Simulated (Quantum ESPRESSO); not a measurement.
**Run report: InBi, single-point calculation**

The run: single-point calculation of InBi (P4/nmm, 4 atoms in the cell). Method and program: Kohn-Sham DFT of a periodic cell, r2SCAN with D3(BJ), SG15 PBE 1.2, no spin polarisation (Quantum ESPRESSO 7.5).

The structure derives from an entry of the Crystallography Open Database.

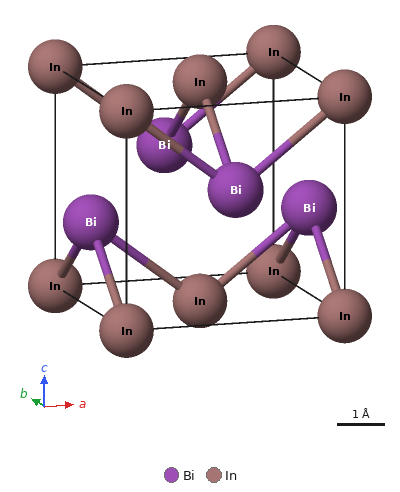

The structure (ball-and-stick view of the cell of the calculation, seen slightly off an axis).

### Key numbers

| quantity | value |
| --- | --- |
| outcome | converged |
| space group (tolerance 0.01 Å) | P4/nmm (129) |
| electrons treated | 56 |
| free energy | −6504.6813 eV |
| Fermi energy | 10.601 eV |
| gap on the k-point mesh | none (metallic) |
| pressure | −1.34 GPa |
| largest force (length of the vector) | 0.411 eV/Å |
| hardware | 2 threads of Arm Neoverse V1, 24 GiB of memory available, shared host |
| wall time | 2.6 min (CPU time 5.2 min) |
| peak memory | 0.42 GiB |

### Notes

Further notes kept with the run: potentials made for another functional. Points of doubt noted for this run: coarse mesh; potentials made for another functional. Spin–orbit coupling is left out, which matters for Bi.

### Input
```
&CONTROL
  calculation = 'scf'
  prefix = 'pwscf'
  outdir = './tmp'
  pseudo_dir = './pseudo'
  tprnfor = .true.
  tstress = .true.
  disk_io = 'nowf'
/
&SYSTEM
  ibrav = 0
  nat = 4
  ntyp = 2
  ecutwfc = 70
  nbnd = 38
  input_dft = 'r2scan'
  occupations = 'smearing'
  smearing = 'fd'
  degauss = 0.00367493
  vdw_corr = 'grimme-d3'
  dftd3_version = 4
  nosym = .true.
  nr1 = 60
  nr2 = 60
  nr3 = 60
/
&ELECTRONS
  conv_thr = 1d-08
  electron_maxstep = 120
  mixing_beta = 0.5
/
ATOMIC_SPECIES
Bi   208.9804 Bi_ONCV_PBE-1.2.upf
In   114.8180 In_ONCV_PBE-1.2.upf
CELL_PARAMETERS angstrom
   4.9589000000    0.0000000000    0.0000000000
   0.0000000000    4.9589000000    0.0000000000
   0.0000000000    0.0000000000    4.8396000000
ATOMIC_POSITIONS crystal
Bi     0.5000000000    0.0000000000    0.6082000000
Bi     0.0000000000    0.5000000000    0.3918000000
In     0.5000000000    0.5000000000    0.0000000000
In     0.0000000000    0.0000000000    0.0000000000
K_POINTS automatic
3 3 3 0 0 0
```

Run as:
```bash
OMP_NUM_THREADS=1 mpirun -n 2 pw.x -nk 2 -in pw.in > pw.out
```

### Log
```
This program is part of the open-source Quantum ESPRESSO suite
     for quantum simulation of materials; please cite
         "P. Giannozzi et al., J. Phys.:Condens. Matter 21 395502 (2009);
         "P. Giannozzi et al., J. Phys.:Condens. Matter 29 465901 (2017);
         "P. Giannozzi et al., J. Chem. Phys. 152 154105 (2020);
          URL
     in publications or presentations arising from this work. More details at

     IMPORTANT: XC functional enforced from input :
     Exchange-correlation= R2SCAN
                           (   0   0   0   0   0 497 498)
     Any further DFT definition will be discarded
     Please, verify this is what you really want

     K-points division:     npool     =       2
     Subspace diagonalization in iterative solution of the eigenvalue problem:
     a serial algorithm will be used

     G-vector sticks info
     --------------------
     sticks:   dense  smooth     PW     G-vecs:    dense   smooth      PW
     Sum        1941    1941    545                63517    63517    9121

     Using Slab Decomposition

     bravais-lattice index     =            0
     lattice parameter (alat)  =       9.3710  a.u.
     unit-cell volume          =     803.1132 (a.u.)^3
     number of atoms/cell      =            4
     number of atomic types    =            2
     number of electrons       =        56.00
     number of Kohn-Sham states=           38
     kinetic-energy cutoff     =      70.0000  Ry
     charge density cutoff     =     280.0000  Ry
     scf convergence threshold =      1.0E-08
     mixing beta               =       0.5000
     number of iterations used =            8  plain     mixing
     Exchange-correlation= R2SCAN
                           (   0   0   0   0   0 497 498)

     celldm(1)=   9.370963  celldm(2)=   0.000000  celldm(3)=   0.000000
     celldm(4)=   0.000000  celldm(5)=   0.000000  celldm(6)=   0.000000

     crystal axes: (cart. coord. in units of alat)
               a(1) = (   1.000000   0.000000   0.000000 )
               a(2) = (   0.000000   1.000000   0.000000 )
               a(3) = (   0.000000   0.000000   0.975942 )

     reciprocal axes: (cart. coord. in units 2 pi/alat)
               b(1) = (  1.000000  0.000000  0.000000 )
               b(2) = (  0.000000  1.000000  0.000000 )
               b(3) = (  0.000000  0.000000  1.024651 )

     PseudoPot. # 1 for Bi read from file:
     Bi_ONCV_PBE-1.2.upf
     Pseudo is Norm-conserving, Zval = 15.0
     Generated using ONCVPSP code by D. R. Hamann
     Using radial grid of  602 points,  8 beta functions with:
                l(1) =   0
                l(2) =   0
                l(3) =   1
                l(4) =   1
                l(5) =   2
                l(6) =   2
                l(7) =   3
                l(8) =   3

     PseudoPot. # 2 for In read from file:
     In_ONCV_PBE-1.2.upf
     Pseudo is Norm-conserving, Zval = 13.0
     Generated using ONCVPSP code by D. R. Hamann
     Using radial grid of  602 points,  6 beta functions with:
                l(1) =   0
                l(2) =   0
                l(3) =   1
                l(4) =   1
                l(5) =   2
                l(6) =   2

     atomic species   valence    mass     pseudopotential
     Bi               15.00   208.98040     Bi( 1.00)
     In               13.00   114.81800     In( 1.00)

     No symmetry found

   Cartesian axes

     site n.     atom                  positions (alat units)
         1        Bi     tau(   1) = (   0.5000000   0.0000000   0.5935681  )
         2        Bi     tau(   2) = (   0.0000000   0.5000000   0.3823742  )
         3        In     tau(   3) = (   0.5000000   0.5000000   0.0000000  )
         4        In     tau(   4) = (   0.0000000   0.0000000   0.0000000  )

     --------------------------------------------
     DFT-D3 Dispersion Correction (3-body terms):
     --------------------------------------------
       Reference C6 values for interpolation:

         atom   Coordination number   C6
         In         0.000          1515.48
         In         0.963          1357.98
         In         1.938           855.83
         In         2.935           621.66
         Bi         0.000          1235.06
         Bi         0.982          1188.09
         Bi         1.966          1132.10
         Bi         2.950          1067.76

       Values used:

         atom   Coordination number  R0_AB[au]  C6      C8
         Bi         6.376            3.890   1067.76 147315.96
         Bi         6.376            3.890   1067.76 147315.96
         In         6.025            4.027    621.66  91928.85
         In         6.025            4.027    621.66  91928.85

         Molecular C6 ( Ry / a.u.^6 ) =     13275.40

     number of k points=    14  Fermi-Dirac smearing, width (Ry)=  0.0037
                       cart. coord. in units 2pi/alat
        k(    1) = (   0.0000000   0.0000000   0.0000000), wk =   0.0740741
        k(    2) = (   0.0000000   0.0000000   0.3415503), wk =   0.1481481
        k(    3) = (   0.0000000   0.3333333   0.0000000), wk =   0.1481481
        k(    4) = (   0.0000000   0.3333333   0.3415503), wk =   0.1481481
        k(    5) = (   0.0000000   0.3333333  -0.3415503), wk =   0.1481481
        k(    6) = (   0.3333333   0.0000000   0.0000000), wk =   0.1481481
        k(    7) = (   0.3333333   0.0000000   0.3415503), wk =   0.1481481
        k(    8) = (   0.3333333   0.0000000  -0.3415503), wk =   0.1481481
        k(    9) = (   0.3333333   0.3333333   0.0000000), wk =   0.1481481
        k(   10) = (   0.3333333   0.3333333   0.3415503), wk =   0.1481481
        k(   11) = (   0.3333333   0.3333333  -0.3415503), wk =   0.1481481
        k(   12) = (   0.3333333  -0.3333333   0.0000000), wk =   0.1481481
        k(   13) = (   0.3333333  -0.3333333   0.3415503), wk =   0.1481481
        k(   14) = (   0.3333333  -0.3333333  -0.3415503), wk =   0.1481481

     Dense  grid:    63517 G-vectors     FFT dimensions: (  60,  60,  60)

     WARNING: libxc functional with ID  497 depends
      on external parameters: check the user_guide of
      QE if you need to modify them or to check their
      default values.

     WARNING: libxc functional with ID  498 depends
      on external parameters: check the user_guide of
      QE if you need to modify them or to check their
      default values.

     Initial potential from superposition of free atoms

     starting charge      55.6384, renormalised to      56.0000
     Starting wfcs are random

     Self-consistent Calculation

     iteration #  1     ecut=    70.00 Ry     beta= 0.50
     Davidson diagonalization with overlap
     ethr =  1.00E-02,  avg # of iterations =  9.4

     total energy              =    -477.72928891 Ry
     estimated scf accuracy    <      67.40540382 Ry

     iteration #  2     ecut=    70.00 Ry     beta= 0.50
     Davidson diagonalization with overlap
     ethr =  1.00E-02,  avg # of iterations =  1.0

     total energy              =    -478.06775908 Ry
     estimated scf accuracy    <      21.20097963 Ry

     iteration #  3     ecut=    70.00 Ry     beta= 0.50
     Davidson diagonalization with overlap
     ethr =  1.00E-02,  avg # of iterations =  1.0

     total energy              =    -478.08325290 Ry
     estimated scf accuracy    <       0.29809765 Ry

     iteration #  4     ecut=    70.00 Ry     beta= 0.50
     Davidson diagonalization with overlap
     ethr =  5.32E-04,  avg # of iterations =  1.0

     total energy              =    -478.08486080 Ry
     estimated scf accuracy    <       0.00280566 Ry

     iteration #  5     ecut=    70.00 Ry     beta= 0.50
     Davidson diagonalization with overlap
     ethr =  5.01E-06,  avg # of iterations =  7.9

     total energy              =    -478.08523272 Ry
     estimated scf accuracy    <       0.00133505 Ry

     iteration #  6     ecut=    70.00 Ry     beta= 0.50
     Davidson diagonalization with overlap
     ethr =  2.38E-06,  avg # of iterations =  1.1

     total energy              =    -478.08525273 Ry
     estimated scf accuracy    <       0.00022477 Ry

     iteration #  7     ecut=    70.00 Ry     beta= 0.50
     Davidson diagonalization with overlap
     ethr =  4.01E-07,  avg # of iterations =  1.1

     total energy              =    -478.08525643 Ry
     estimated scf accuracy    <       0.00000197 Ry

     iteration #  8     ecut=    70.00 Ry     beta= 0.50
     Davidson diagonalization with overlap
     ethr =  3.52E-09,  avg # of iterations =  2.9

     total energy              =    -478.08525707 Ry
     estimated scf accuracy    <       0.00000247 Ry

     iteration #  9     ecut=    70.00 Ry     beta= 0.50
     Davidson diagonalization with overlap
     ethr =  3.52E-09,  avg # of iterations =  1.0

     total energy              =    -478.08525714 Ry
     estimated scf accuracy    <       0.00000010 Ry

     iteration # 10     ecut=    70.00 Ry     beta= 0.50
     Davidson diagonalization with overlap
     ethr =  1.76E-10,  avg # of iterations =  2.3

     total energy              =    -478.08525715 Ry
     estimated scf accuracy    <       0.00000001 Ry

     iteration # 11     ecut=    70.00 Ry     beta= 0.50
     Davidson diagonalization with overlap
     ethr =  2.26E-11,  avg # of iterations =  2.5

     End of self-consistent calculation

          k = 0.0000 0.0000 0.0000 (  7977 PWs)   bands (ev):

   -11.4210 -11.4007 -11.3499 -11.3499 -11.3497 -11.3497 -11.3407 -11.3352
   -11.3202 -11.2825  -3.5622  -3.5343  -3.4473  -3.4218  -3.4218  -3.3394
    -3.3394  -3.3064  -3.2796  -3.1742  -1.9797   0.6121   6.0372   7.4622
     7.4622   7.9617   8.8284  11.7185  11.9346  11.9346  14.3847  14.3847
    14.6123  15.1655  17.6745  17.6745  17.7271  17.9693

          k = 0.0000 0.0000 0.3416 (  7936 PWs)   bands (ev):

   -11.4196 -11.3988 -11.3513 -11.3513 -11.3490 -11.3490 -11.3364 -11.3360
   -11.3157 -11.2835  -3.5628  -3.5348  -3.4389  -3.4389  -3.4362  -3.3455
    -3.3455  -3.2977  -3.2801  -3.1741  -1.5131   0.1574   4.6064   8.2443
     8.2995   8.2996  10.2237  10.6059  10.6059  12.1094  12.6999  14.3200
    14.3200  15.7467  17.0122  17.0122  18.0248  18.5978

          k = 0.0000 0.3333 0.0000 (  7963 PWs)   bands (ev):

   -11.4033 -11.3834 -11.3672 -11.3669 -11.3601 -11.3476 -11.3340 -11.3187
   -11.3120 -11.3008  -3.4966  -3.4522  -3.4405  -3.4103  -3.4006  -3.3696
    -3.3600  -3.3395  -3.3264  -3.2723  -1.3973  -0.0785   5.9250   6.0409
     8.2628   8.8873   9.4639  10.3270  11.7694  12.6792  13.2853  13.8914
    15.0815  16.2474  16.6496  16.7967  18.5455  19.1669

          k = 0.0000 0.3333 0.3416 (  7938 PWs)   bands (ev):

   -11.4035 -11.3829 -11.3679 -11.3670 -11.3593 -11.3473 -11.3340 -11.3170
   -11.3092 -11.3005  -3.5067  -3.4651  -3.4522  -3.4138  -3.3981  -3.3812
    -3.3679  -3.3291  -3.3231  -3.2714  -0.9932  -0.0828   4.5451   5.8597
     8.9112   8.9987  10.0850  10.4023  10.5686  12.7617  13.3468  14.2133
    14.7809  15.2579  15.5119  17.5893  20.2026  20.4389

          k = 0.0000 0.3333-0.3416 (  7938 PWs)   bands (ev):

   -11.4035 -11.3829 -11.3679 -11.3670 -11.3593 -11.3473 -11.3340 -11.3170
   -11.3092 -11.3005  -3.5067  -3.4651  -3.4522  -3.4138  -3.3981  -3.3812
    -3.3679  -3.3291  -3.3231  -3.2714  -0.9932  -0.0828   4.5451   5.8597
     8.9112   8.9987  10.0850  10.4023  10.5686  12.7617  13.3468  14.2133
    14.7809  15.2579  15.5119  17.5893  20.2026  20.4389

          k = 0.3333 0.0000 0.0000 (  7963 PWs)   bands (ev):

   -11.4033 -11.3834 -11.3672 -11.3669 -11.3601 -11.3476 -11.3340 -11.3187
   -11.3120 -11.3008  -3.4966  -3.4522  -3.4405  -3.4103  -3.4006  -3.3696
    -3.3600  -3.3395  -3.3264  -3.2723  -1.3973  -0.0785   5.9250   6.0409
     8.2628   8.8873   9.4639  10.3270  11.7694  12.6792  13.2853  13.8914
    15.0815  16.2474  16.6496  16.7967  18.5455  19.1669

          k = 0.3333 0.0000 0.3416 (  7938 PWs)   bands (ev):

   -11.4035 -11.3829 -11.3679 -11.3670 -11.3593 -11.3473 -11.3340 -11.3170
   -11.3092 -11.3005  -3.5067  -3.4651  -3.4522  -3.4138  -3.3981  -3.3812
    -3.3679  -3.3291  -3.3231  -3.2714  -0.9932  -0.0828   4.5451   5.8597
     8.9112   8.9987  10.0850  10.4023  10.5686  12.7617  13.3468  14.2133
    14.7809  15.2579  15.5119  17.5893  20.2026  20.4389

          k = 0.3333 0.0000-0.3416 (  7938 PWs)   bands (ev):

   -11.4035 -11.3829 -11.3679 -11.3670 -11.3593 -11.3473 -11.3340 -11.3170
   -11.3092 -11.3005  -3.5067  -3.4651  -3.4522  -3.4138  -3.3981  -3.3812
    -3.3679  -3.3291  -3.3231  -3.2714  -0.9932  -0.0828   4.5451   5.8597
     8.9112   8.9987  10.0850  10.4023  10.5686  12.7617  13.3468  14.2133
    14.7809  15.2579  15.5119  17.5893  20.2026  20.4389

          k = 0.3333 0.3333 0.0000 (  7932 PWs)   bands (ev):

   -11.3858 -11.3762 -11.3718 -11.3568 -11.3567 -11.3491 -11.3476 -11.3253
   -11.3105 -11.3094  -3.4917  -3.4911  -3.4729  -3.4113  -3.3907  -3.3536
    -3.3390  -3.3333  -3.3314  -3.2700  -0.9450  -0.2073   4.7454   5.1998
     9.0331   9.3021   9.8981  11.3297  11.4578  12.0766  13.5217  13.7848
    14.7692  15.2403  15.2631  18.4006  18.9114  20.9115

          k = 0.3333 0.3333 0.3416 (  7953 PWs)   bands (ev):

   -11.3862 -11.3781 -11.3717 -11.3591 -11.3546 -11.3502 -11.3478 -11.3265
   -11.3069 -11.3064  -3.5311  -3.5299  -3.4700  -3.4068  -3.3900  -3.3584
    -3.3370  -3.3322  -3.3214  -3.2609  -0.5937  -0.0871   4.9275   5.4889
     7.0688   8.0364   8.3685   9.8893  12.6241  13.8672  15.0132  15.3238
    15.6083  16.6622  17.2079  18.0047  19.5569  19.9328

          k = 0.3333 0.3333-0.3416 (  7953 PWs)   bands (ev):

   -11.3862 -11.3781 -11.3717 -11.3591 -11.3546 -11.3502 -11.3478 -11.3265
   -11.3069 -11.3064  -3.5311  -3.5299  -3.4700  -3.4068  -3.3900  -3.3584
    -3.3370  -3.3322  -3.3214  -3.2609  -0.5937  -0.0871   4.9275   5.4889
     7.0688   8.0364   8.3685   9.8893  12.6241  13.8672  15.0132  15.3238
    15.6083  16.6622  17.2079  18.0047  19.5569  19.9328

          k = 0.3333-0.3333 0.0000 (  7932 PWs)   bands (ev):

   -11.3858 -11.3762 -11.3718 -11.3568 -11.3567 -11.3491 -11.3476 -11.3253
   -11.3105 -11.3094  -3.4917  -3.4911  -3.4729  -3.4113  -3.3907  -3.3536
    -3.3390  -3.3333  -3.3314  -3.2700  -0.9450  -0.2073   4.7454   5.1998
     9.0331   9.3021   9.8981  11.3297  11.4578  12.0766  13.5217  13.7848
    14.7692  15.2403  15.2631  18.4006  18.9114  20.9115

          k = 0.3333-0.3333 0.3416 (  7953 PWs)   bands (ev):

   -11.3862 -11.3781 -11.3717 -11.3591 -11.3546 -11.3502 -11.3478 -11.3265
   -11.3069 -11.3064  -3.5311  -3.5299  -3.4700  -3.4068  -3.3900  -3.3584
    -3.3370  -3.3322  -3.3214  -3.2609  -0.5937  -0.0871   4.9275   5.4889
     7.0688   8.0364   8.3685   9.8893  12.6241  13.8672  15.0132  15.3238
    15.6083  16.6622  17.2079  18.0047  19.5569  19.9328

          k = 0.3333-0.3333-0.3416 (  7953 PWs)   bands (ev):

   -11.3862 -11.3781 -11.3717 -11.3591 -11.3546 -11.3502 -11.3478 -11.3265
   -11.3069 -11.3064  -3.5311  -3.5299  -3.4700  -3.4068  -3.3900  -3.3584
    -3.3370  -3.3322  -3.3214  -3.2609  -0.5937  -0.0871   4.9275   5.4889
     7.0688   8.0364   8.3685   9.8893  12.6241  13.8672  15.0132  15.3238
    15.6083  16.6622  17.2079  18.0047  19.5569  19.9328

     the Fermi energy is    10.6012 ev

!    total energy              =    -478.08525716 Ry
     estimated scf accuracy    <          9.4E-10 Ry
     smearing contrib. (-TS)   =      -0.00238544 Ry
     internal energy E=F+TS    =    -478.08287172 Ry

     The total energy is F=E-TS. E is the sum of the following terms:
     one-electron contribution =    -138.38377099 Ry
     hartree contribution      =     100.74892095 Ry
     xc contribution           =     -56.47830498 Ry
     ewald contribution        =    -383.91957619 Ry
     DFT-D3 Dispersion         =      -0.05014051 Ry

     convergence has been achieved in  11 iterations

     Forces acting on atoms (cartesian axes, Ry/au):

     atom    1 type  1   force =     0.00000858    0.00000743    0.01599730
     atom    2 type  1   force =    -0.00000586   -0.00000918   -0.01599579
     atom    3 type  2   force =     0.00000308   -0.00000440   -0.00000180
     atom    4 type  2   force =    -0.00000579    0.00000615    0.00000030

     Total force =     0.022623     Total SCF correction =     0.000025

     Computing stress (Cartesian axis) and pressure

          total   stress  (Ry/bohr**3)                   (kbar)     P=      -13.41
  -0.00003175  -0.00000000  -0.00000000           -4.67       -0.00       -0.00
  -0.00000000  -0.00003175   0.00000000           -0.00       -4.67        0.00
  -0.00000000   0.00000000  -0.00020995           -0.00        0.00      -30.89

=------------------------------------------------------------------------------=
   JOB DONE.
=------------------------------------------------------------------------------=
```

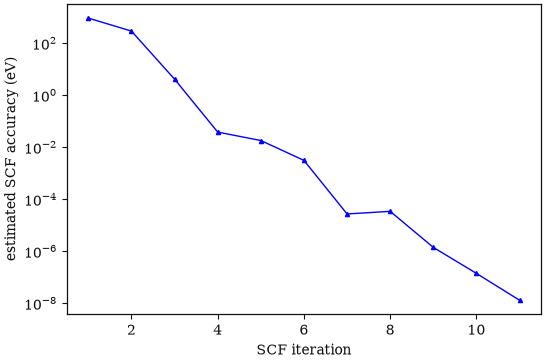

Convergence of the self-consistent field: estimated SCF accuracy against the iteration. The field takes 11 iterations in all.

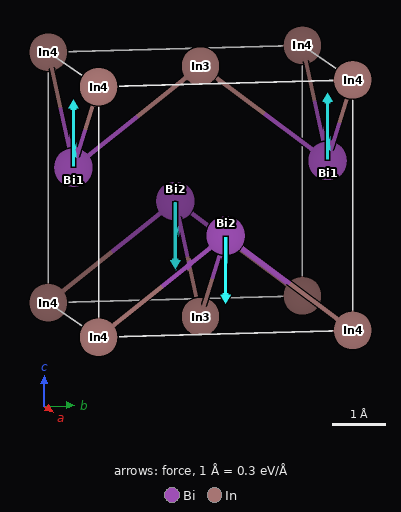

Forces on the atoms as teal arrows (ball-and-stick view of the cell of the calculation, seen slightly off an axis; atoms are numbered from 1 in the order of the input). The largest act on Bi1, Bi2 (0.41 eV/Å). The geometry is not a stationary point of this energy.
